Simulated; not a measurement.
In doubt: one-shot GW on d or f shells is unsure (in some of the runs), so the values of those runs are not to be relied on.

System: AgSbO3 (Fd-3m).

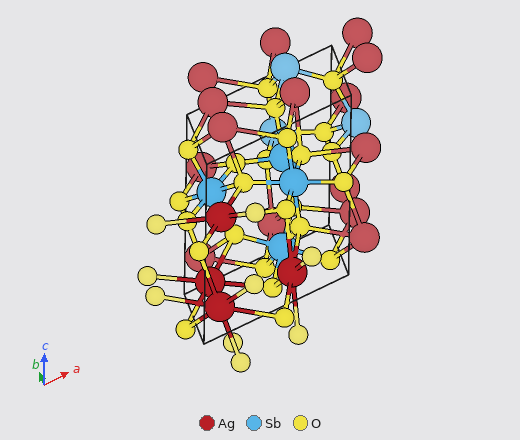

The structure (silver red, antimony blue, oxygen yellow). Some periodic images of atoms are drawn too.

```
Ag Sb O
1.0
     0.00000    5.12212    5.12212
     5.12212    0.00000    5.12212
     5.12212    5.12212    0.00000
Ag Sb O
4 4 12
Direct
  0.12500 0.12500 0.12500
  0.62500 0.12500 0.12500
  0.12500 0.12500 0.62500
  0.12500 0.62500 0.12500
  0.62500 0.62500 0.62500
  0.12500 0.62500 0.62500
  0.62500 0.62500 0.12500
  0.62500 0.12500 0.62500
  0.55101 0.94899 0.94899
  0.69899 0.30101 0.69899
  0.94899 0.55101 0.55101
  0.30101 0.69899 0.30101
  0.94899 0.55101 0.94899
  0.69899 0.69899 0.30101
  0.55101 0.94899 0.55101
  0.30101 0.30101 0.69899
  0.69899 0.30101 0.30101
  0.94899 0.94899 0.55101
  0.30101 0.69899 0.69899
  0.55101 0.55101 0.94899
```

The cell and positions come from the Crystallography Open Database and are kept as given unless a step says otherwise. Spin-orbit coupling is left out unless a run names it. PAW set soft_2, made with PBE.

Gaps computed with an electronic-structure code without a self-energy: LDA 0.37 eV, HSE06 2.21 eV and PBE0 2.93 eV. The mean ε∞ by LDA perturbation theory is 4.88.

Q: What gap should G0W0 on LDA give (2×2×2 mesh, 904 empty bands, screening to 130 eV, default PAW files)?

About 1.96 eV: on its mesh the run moves the gap from 0.36 eV by +1.59 eV. Among the scalar-relativistic levels given, HSE06 is nearest (+0.25 eV). One-shot corrections scale roughly with one over ε∞, here 0.20. Bands and cutoff are finite, so the gap is not at the basis limit. The miss can reach some tenths of an eV and take either sign; the mesh is an error of its own. The 2×2×2 mesh is coarse for this cell (its supercell is 14 Å along the shortest edge). The RPA ε∞ on it, from the LDA start, is 5.12; such meshes misread the long-range screening, most where the gap is narrow. A d shell, filled or nearly so, lies near the gap. One-shot GW converges very slowly in bands there, not always from below, and on a semilocal start the gap tends to come out low; starts rich in exact exchange can overshoot instead. The many-body steps are scalar-relativistic: spin-orbit coupling is not in them.

Measured cost of this study's runs, whether or not they are used above (AgSbO3, 20 atoms, cutoff 420 eV), all on 1 × NVIDIA GB200 (shared by up to 2 runs) with 24 threads of Arm Neoverse V2, shared host:

| run | level | k-mesh | empty bands | screening cutoff | frequencies | wall time |
| --- | --- | --- | --- | --- | --- | --- |
| SCF and bands | LDA | 4×4×4 | – | – | – | 2.6 s |
| G0W0 | LDA | 2×2×2 | 904 | 130 eV | contour deformation | 5.3 s |
| SCF and bands | HSE06 | 4×4×4 | – | – | – | 22 s |
| dielectric response | LDA | 4×4×4 | – | – | – | 12 s |
| SCF and bands | PBE0 | 4×4×4 | – | – | – | 22 s |

[Paths, hosts, dates, memory and timing lines, banners, echoed tables and standing remarks are left out of the program output.]

[Logs are printed without paths, hosts, clocks, repeated set-up lines and the standing remarks that a program may print on its own settings, such as how far it seeks lower states.]

[Runs of the session that timed out or met a known fault of the program may be left out.]

[Cells called generated may have been cut or substituted from an entry of the Crystallography Open Database or the Materials Project.]

[Hosts, paths, dates, database ids (printed as entryN), source tags and the programs' standing remarks are cut or masked in the printed files.]
